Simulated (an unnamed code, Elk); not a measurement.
# Optical response of a layer of HfSeS (model structure), part 2 of 2

A sheet has no bulk dielectric constant, so the results for HfSeS (model structure) are given per area. The cell was made here by substitution or stacking, whether or not such a phase is known. The cell is first relaxed with the unnamed code.

Elk 11.2.3 (patched build); DFT, PBE, all-electron APW+lo, Dirac cores, scalar-relativistic bands, independent-particle optical response without local fields.

So far: Set-up; Relaxation.

## Step 3: Ground state

First the ground state: is it a metal or has it a gap?

This step: DFT, PBE, all-electron APW+lo, Dirac cores, scalar-relativistic bands, ground state (Elk 11.2.3 (patched build)).

The cell differs from the one that the last finished run ended in (c 29.795 → 18.997 Å).

Input file elk.in:

```
tasks
  0
  120

xctype
  20

nempty
  30

lorbcnd
  .true.

rgkmax
  7.0

swidth
  0.0018375

maxscl
  100

epsengy
  1e-05

sppath
  './'

avec
  7.013382425748 0.000000005319 0.000000000000
  -10.520073643228 6.073767339175 0.000000000000
  0.000000000000 0.000000000000 35.899671222770

atoms
  3
  'Hf.in'
  1
  1.000000000000 0.000000000000 0.493763621900   0.000 0.000 0.000
  'Se.in'
  1
  1.000000000000 0.666666666667 0.579435666100   0.000 0.000 0.000
  'S.in'
  1
  1.000000000000 0.333333333333 0.420564333900   0.000 0.000 0.000

ngridk
  30 30 1
```

On the command line:

```console
OMP_NUM_THREADS=4 elk
```

Numbers of over 12 decimals in the logs are rounded to 6 here.

The log of the run:

```text
┌─────────────────────────┐
│ Elk code version 11.2.3 │
└─────────────────────────┘

All units are atomic (Hartree, Bohr, etc.)

┌─────────────────────────────────────────────────┐
│ Ground-state run starting from atomic densities │
└─────────────────────────────────────────────────┘

Lattice vectors :
   7.013382426      0.5319000000E-08   0.000000000
  -10.52007364       6.073767339       0.000000000
   0.000000000       0.000000000       35.89967122

Reciprocal lattice vectors :
  0.8958851689       1.551718633      -0.000000000
 -0.7845564288E-09   1.034479088       0.000000000
   0.000000000      -0.000000000      0.1750206922

Unit cell volume      :    1529.241744
Brillouin zone volume :   0.1622047099

Muffin-tin inner radius fraction :   0.1000000000E-01

Nuclei treated as point charges

Species : 1 (Hf)
 parameters loaded from : Hf.in
 name : hafnium
 nuclear charge    :   -72.00000000
 electronic charge :    72.00000000
 atomic mass :    325367.3659
 muffin-tin radius :    2.653903254
 number of radial points in muffin-tin :   1393
 inner part over the whole radius :   0.9977675347E-02
 number on inner part of muffin-tin    :    998
 approximate nuclear radius :   0.1000320365E-03
 number of mesh points to nuclear radius :    520
 atomic positions (lattice), magnetic fields (Cartesian) :
  1 :   0.00000000  0.00000000  0.00000000    0.00000000  0.00000000  0.00000000

Species : 2 (Se)
 parameters loaded from : Se.in
 name : selenium
 nuclear charge    :   -34.00000000
 electronic charge :    34.00000000
 atomic mass :    143935.2749
 muffin-tin radius :    2.380892588
 number of radial points in muffin-tin :    993
 inner part over the whole radius :   0.9999527664E-02
 number on inner part of muffin-tin    :    703
 approximate nuclear radius :   0.7785908700E-04
 number of mesh points to nuclear radius :    343
 atomic positions (lattice), magnetic fields (Cartesian) :
  1 :   0.00000000  0.66666667  0.08567204    0.00000000  0.00000000  0.00000000

Species : 3 (S)
 parameters loaded from : S.in
 name : sulphur
 nuclear charge    :   -16.00000000
 electronic charge :    16.00000000
 atomic mass :    58450.91931
 muffin-tin radius :    2.101944163
 number of radial points in muffin-tin :    793
 inner part over the whole radius :   0.9836327465E-02
 number on inner part of muffin-tin    :    553
 approximate nuclear radius :   0.6195814986E-04
 number of mesh points to nuclear radius :    251
 atomic positions (lattice), magnetic fields (Cartesian) :
  1 :   0.00000000  0.33333333  0.92680071    0.00000000  0.00000000  0.00000000

Total number of atoms per unit cell :    3
Total muffin-tin volume :    173.7307804
 ratio of muffin-tin to unit cell volume :   0.1136058319

Spin treatment :
 spin-unpolarised

Number of Bravais lattice symmetries :   24
Number of crystal symmetries         :    6
Crystal has no inversion symmetry
Complex Hermitian eigensolver will be used

k-point grid :     30    30     1
k-point offset :    0.000000000       0.000000000       0.000000000
k-point set is reduced with full crystal symmetry group
Total number of k-points :      166

Muffin-tin radius times maximum |G+k| :    7.000000000
 using average radius
Maximum |G+k| for APW functions       :    2.942519972
Maximum (1/2)|G+k|²                   :    4.329211892
Maximum |G| for potential and density :    12.00000000
Constant for pseudocharge density :    8
 order of it for each species :   15  15  15
 order of it for pair densities of each species (exact exchange by exxq0 0: 15) :   12  10   6
Radial integration step length :    1

G-vector grid sizes :     27    48   140
Number of G-vectors :    44831

Maximum angular momentum used for
 APW functions            :    8
 outer part of muffin-tin :    6
 inner part of muffin-tin :    2

Total nuclear charge    :   -122.0000000
Total core charge       :    74.00000000
Total valence charge    :    48.00000000
Total excess charge     :    0.000000000
Total electronic charge :    122.0000000

Effective Wigner radius, rₛ :    1.441039554

Number of empty states         :     90
Total number of valence states :    115
Total number of core states    :     74

Conduction state local-orbitals added automatically
Third-order local-orbitals added for an l without core states : F
Total number of local-orbitals :    194

Exchange-correlation functional :     20     0     0
 Perdew-Burke-Ernzerhof, Phys. Rev. Lett. 77, 3865 (1996)
 gradient requirement :    1
 generalised gradient approximation (GGA)

Smearing type :    3
 Fermi-Dirac
Smearing width :   0.1837500000E-02
Effective electronic temperature (K) :    580.2366081

Mixing type :    3
 Broyden mixing, J. Phys. A: Math. Gen. 17, L317 (1984)

Kohn-Sham potential initialised from atomic data

┌──────────────────────────────┐
│ Self-consistent loop started │
└──────────────────────────────┘

┌─────────────────┐
│ Loop number : 1 │
└─────────────────┘

Energies :
 Fermi                       :    -0.140721
 sum of occupied eigenvalues :     -10910.600794284
 electron kinetic            :      19776.148757812
 core electron kinetic       :      19018.069163187
 Coulomb                     :     -37280.312464286
 Coulomb potential           :     -30141.035289660
 nuclear-nuclear             :      2703.4626980093
 electron-nuclear            :     -49834.083280563
 Hartree                     :      9850.3081182670
 Madelung                    :     -22209.794819456
 xc potential                :     -545.71426243539
 exchange                    :     -416.91880168110
 correlation                 :     -6.617806
 electron entropic           :    -0.18058657686761E-09
 total energy                :     -17927.700314380

Density of states at Fermi energy :   0.2913829564E-05
 (states/Hartree/unit cell)

Estimated indirect band gap :   0.6002999999E-01
 from k-point 1 to k-point 16
Estimated direct band gap   :   0.9789231647E-01
 at k-point 1

Charges :
 core                        :    74.00000000
 valence                     :    48.00000000
 interstitial                :    5.210773947
 muffin-tins (core leakage)
  species : 1 (Hf)
   atom 1                    :    69.59204238     (  0.7511224140E-06)
  species : 2 (Se)
   atom 1                    :    32.67012407     (  0.6616018487E-04)
  species : 3 (S)
   atom 1                    :    14.52705961     (  0.1337533114E-03)
 total in muffin-tins        :    116.7892261
 total calculated charge     :    121.9983917
 total charge                :    122.0000000
 error                       :   0.1608320270E-02

┌─────────────────┐
│ Loop number : 2 │
└─────────────────┘

Energies :
 Fermi                       :    -0.140233
 sum of occupied eigenvalues :     -10910.662620494
 electron kinetic            :      19775.968373538
 core electron kinetic       :      19017.874119491
 Coulomb                     :     -37280.422687247
 Coulomb potential           :     -30140.724356635
 nuclear-nuclear             :      2703.4626980093
 electron-nuclear            :     -49834.614457137
 Hartree                     :      9850.7290718805
 Madelung                    :     -22210.060508929
 xc potential                :     -545.90663739729
 exchange                    :     -416.92283434552
 correlation                 :     -6.618003
 electron entropic           :    -0.21230416611637E-09
 total energy                :     -17927.995151287

Density of states at Fermi energy :   0.3458256277E-05
 (states/Hartree/unit cell)

Estimated indirect band gap :   0.5938804035E-01
 from k-point 1 to k-point 16
Estimated direct band gap   :   0.9699786581E-01
 at k-point 1

Charges :
 core                        :    74.00000000
 valence                     :    48.00000000
 interstitial                :    5.212470833
 muffin-tins (core leakage)
  species : 1 (Hf)
   atom 1                    :    69.60024539     (  0.7493835952E-06)
  species : 2 (Se)
   atom 1                    :    32.66600684     (  0.6618527462E-04)
  species : 3 (S)
   atom 1                    :    14.52127694     (  0.1338570515E-03)
 total in muffin-tins        :    116.7875292
 total calculated charge     :    121.9983942
 total charge                :    122.0000000
 error                       :   0.1605776094E-02

RMS change in Kohn-Sham potential (target) :   0.2851359263     (  0.1000000000E-05)
Absolute change in total energy (target)   :   0.2948369068     (  0.1000000000E-04)

[... 15 loops left out ...]

┌──────────────────┐
│ Loop number : 18 │
└──────────────────┘

Energies :
 Fermi                       :    -0.74081879411569E-01
 sum of occupied eigenvalues :     -10906.405769266
 electron kinetic            :      19778.376681756
 core electron kinetic       :      19017.271003876
 Coulomb                     :     -37282.173210393
 Coulomb potential           :     -30131.600858910
 nuclear-nuclear             :      2703.4626980093
 electron-nuclear            :     -49847.237933924
 Hartree                     :      9861.6020255218
 Madelung                    :     -22216.372780938
 xc potential                :     -553.18159211246
 exchange                    :     -417.00163643913
 correlation                 :     -6.623458
 electron entropic           :    -0.23828797776229E-06
 total energy                :     -17927.421623056

Density of states at Fermi energy :   0.6766590473E-02
 (states/Hartree/unit cell)

Estimated indirect band gap :   0.3088593836E-01
 from k-point 1 to k-point 16
Estimated direct band gap   :   0.6019918434E-01
 at k-point 1

Charges :
 core                        :    74.00000000
 valence                     :    48.00000000
 interstitial                :    5.244943027
 muffin-tins (core leakage)
  species : 1 (Hf)
   atom 1                    :    69.95319768     (  0.6969781623E-06)
  species : 2 (Se)
   atom 1                    :    32.51743049     (  0.6643012204E-04)
  species : 3 (S)
   atom 1                    :    14.28442880     (  0.1358534549E-03)
 total in muffin-tins        :    116.7550570
 total calculated charge     :    121.9985165
 total charge                :    122.0000000
 error                       :   0.1483521059E-02

RMS change in Kohn-Sham potential (target) :   0.9248230787E-07 (  0.1000000000E-05)
Absolute change in total energy (target)   :   0.1125044946E-05 (  0.1000000000E-04)

Convergence targets achieved

┌──────────────────┐
│ Loop number : 19 │
└──────────────────┘

Energies :
 Fermi                       :    -0.74081896238563E-01
 sum of occupied eigenvalues :     -10906.405770272
 electron kinetic            :      19778.376678267
 core electron kinetic       :      19017.271001584
 Coulomb                     :     -37282.173208900
 Coulomb potential           :     -30131.600853861
 nuclear-nuclear             :      2703.4626980093
 electron-nuclear            :     -49847.237935967
 Hartree                     :      9861.6020290576
 Madelung                    :     -22216.372781970
 xc potential                :     -553.18159467800
 exchange                    :     -417.00163638223
 correlation                 :     -6.623458
 electron entropic           :    -0.23828788794488E-06
 total energy                :     -17927.421624998

Density of states at Fermi energy :   0.6766587653E-02
 (states/Hartree/unit cell)

Estimated indirect band gap :   0.3088593993E-01
 from k-point 1 to k-point 16
Estimated direct band gap   :   0.6019918330E-01
 at k-point 1

Charges :
 core                        :    74.00000000
 valence                     :    48.00000000
 interstitial                :    5.244943078
 muffin-tins (core leakage)
  species : 1 (Hf)
   atom 1                    :    69.95319772     (  0.6969795123E-06)
  species : 2 (Se)
   atom 1                    :    32.51743050     (  0.6643012260E-04)
  species : 3 (S)
   atom 1                    :    14.28442871     (  0.1358534576E-03)
 total in muffin-tins        :    116.7550569
 total calculated charge     :    121.9985165
 total charge                :    122.0000000
 error                       :   0.1483521076E-02

┌──────────────────────────────┐
│ Self-consistent loop stopped │
└──────────────────────────────┘

Warning : core states of species 3 leak from the muffin-tin :   0.1358534576E-03

Wrote STATE.OUT
```

Numbers from this step:

* total energy: -17927 Ha
* Fermi energy: -2.016 eV
* DOS at the Fermi level: 2.49e-4 states/eV/cell
* gap on the k-mesh: 0.8404 eV
* direct gap on the mesh: 1.638 eV

There is a gap, 0.84 eV on this mesh (points off the mesh can give less), so no carriers' term is needed.

## Step 4: Independent particles

The spectrum is a sum over vertical transitions between filled and empty bands at the fixed density, so many empty bands are needed.

This step: DFT, PBE, all-electron APW+lo, Dirac cores, scalar-relativistic bands, independent-particle optical response without local fields (Elk 11.2.3 (patched build)).

elk.in, as its differences from that of step 3:

```diff
@@ -1,4 +1,7 @@
 tasks
-  0
-  120
+  121
+
+optcomp
+  1 1
+  3 3
 
@@ -17,9 +20,7 @@
 swidth
-  0.0018375
+  0.0036749
 
-maxscl
-  100
-
-epsengy
-  1e-05
+wplot
+  400 100 0
+  0.0 0.55124
```

On the command line:

```console
OMP_NUM_THREADS=4 elk
```

The log of the run:

```text
┌─────────────────────────────────┐
│ Elk code version 11.2.3 started │
└─────────────────────────────────┘

Info(readinput): the functional depends on the density's gradient
 muffin-tin radial points multiplied by    2.00000
 (not where nrmtscf is given)

┌────────────────────┐
│ Current task : 121 │
└────────────────────┘
Info(checkmt): changed muffin-tin radius of species 1 (Hf) from   2.8000 to   2.6539
Info(checkmt): changed muffin-tin radius of species 2 (Se) from   2.4000 to   2.3809
Info(checkmt): changed muffin-tin radius of species 3 (S) from   2.2000 to   2.1019

Info(findsymcrys): atomic basis shift (lattice) :
   0.000000000       0.000000000      0.5062363781
See GEOMETRY.OUT for new atomic positions

Info(dielectric):
 dielectric tensor written to EPSILON_ij.OUT
 optical conductivity written to SIGMA_ij.OUT
 for components
  i = 1, j = 1
  i = 3, j = 3

┌──────────────────┐
│ Elk code stopped │
└──────────────────┘
```

This step gave:

| Quantity | Value |
| --- | --- |
| static polarisability along x | 5.667 Å |
| strongest absorbance peak | 2.136 eV |
| peak absorbance | 16.91 % |

The absorbance of the free sheet, E ∥ x has structure finer than the step of the table below, so its rows give means over 1 eV, whole bins alone (the curve runs from 0 to 15.0 eV). Peaks (eV: height): 2.1: 16.9, 6.2: 15.9, 12.1: 8.31.

Values under the direct gap are tails of Lorentzian lines. Absorbance of the free sheet, E ∥ x against photon energy; means over each step:

| photon energy (eV) | absorbance of the free sheet, E ∥ x (%) |
| --- | --- |
| 1 | 0.264 |
| 2 | 9.35 |
| 3 | 5.00 |
| 4 | 5.20 |
| 5 | 11.0 |
| 6 | 14.1 |
| 7 | 12.5 |
| 8 | 10.4 |
| 9 | 9.60 |
| 10 | 8.58 |
| 11 | 6.59 |
| 12 | 7.46 |
| 13 | 6.85 |
| 14 | 5.78 |

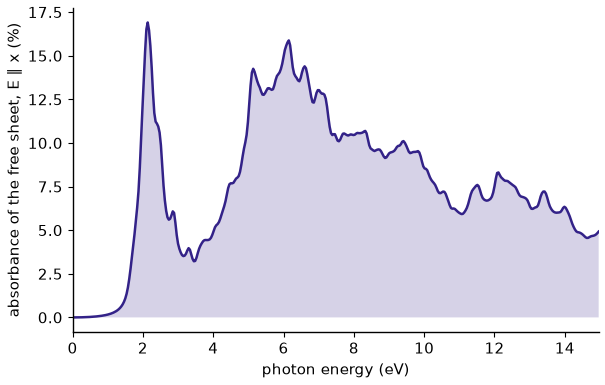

Absorbance of the free sheet, E ∥ x, plotted against photon energy.

The Im polarisability per area, E ∥ x has structure finer than the step of the table below, so its rows give means over 1 eV, whole bins alone (the curve runs from 0 to 15.0 eV). Peaks (eV: height): 2.1: 15.1, 5.1: 5.12.

Values under the direct gap are tails of Lorentzian lines. Table of Im polarisability per area, E ∥ x by photon energy; means over each step:

| photon energy (eV) | Im polarisability per area, E ∥ x (Å) |
| --- | --- |
| 1 | 0.349 |
| 2 | 8.02 |
| 3 | 2.89 |
| 4 | 2.14 |
| 5 | 3.91 |
| 6 | 4.34 |
| 7 | 3.26 |
| 8 | 2.29 |
| 9 | 1.86 |
| 10 | 1.49 |
| 11 | 1.01 |
| 12 | 1.06 |
| 13 | 0.892 |
| 14 | 0.692 |

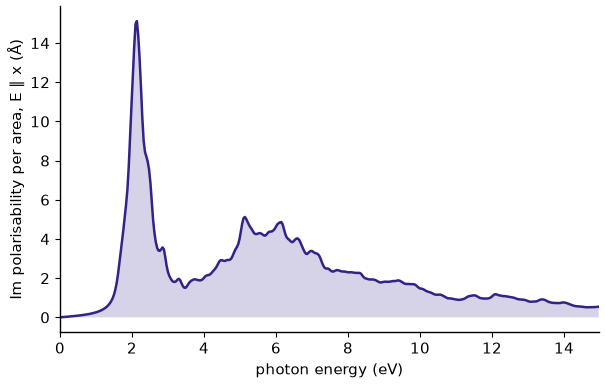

Im polarisability per area, E ∥ x, plotted against photon energy.

Table of Re polarisability per area, E ∥ x by photon energy:

| photon energy (eV) | Re polarisability per area, E ∥ x (Å) |
| --- | --- |
| 0 | 5.67 |
| 1 | 6.64 |
| 2 | 10.8 |
| 3 | -0.562 |
| 4 | 2.33 |
| 5 | 3.19 |
| 6 | 0.683 |
| 7 | -0.941 |
| 8 | -0.927 |
| 9 | -0.900 |
| 10 | -1.23 |
| 11 | -0.888 |
| 12 | -0.608 |
| 13 | -0.902 |
| 14 | -0.885 |

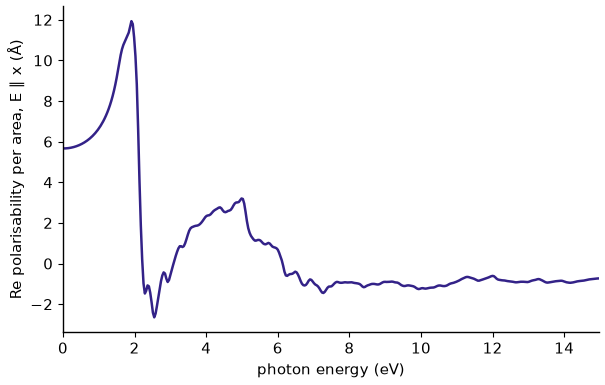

Re polarisability per area, E ∥ x against photon energy.

## Step 5: Outcome

| Quantity | Value |
| --- | --- |
| static polarisability along x | 5.67 Å |
| strongest absorbance peak | 2.14 eV |
| peak absorbance | 16.9 % |

In words: At this level (PBE, independent particles) the HfSeS sheet has a static in-plane polarisability of 5.67 Å and absorbs 14.3 % of green light at normal incidence. In the base run the highest peak of the absorbance is 16.9 % of normally incident light, at 2.14 eV (E ∥ x, up to 15 eV). On the mesh the gap is 0.84 eV and the least direct gap 1.64 eV, so on this mesh the band edges lie at different points. Excitons and phonon-assisted transitions are missing, and so are local fields; PBE gaps are as a rule too small, which pulls the onset down and the polarisability up. Spin-orbit coupling is left out although heavy atoms are present. The sum runs over mesh points, so small or evenly spaced maxima can still be ripples of the mesh. In the base run the cell is 19.0 Å high, and the in-plane polarisability is (ε − 1) times that height over 4π; a run in another cell uses its own height. Besides steps told in other documents, this task had 3 steps that ran out of time; those not told in a step above aren't shown.

[Machine, clock and banner lines and Python warnings are left out of the logs.]

[Logs are printed without paths, hosts, clocks, repeated set-up lines and the standing remarks that a program may print on its own settings, such as how far it seeks lower states.]

[Hosts, paths, dates, database ids (printed as entryN), source tags and the programs' standing remarks are cut or masked in the printed files.]
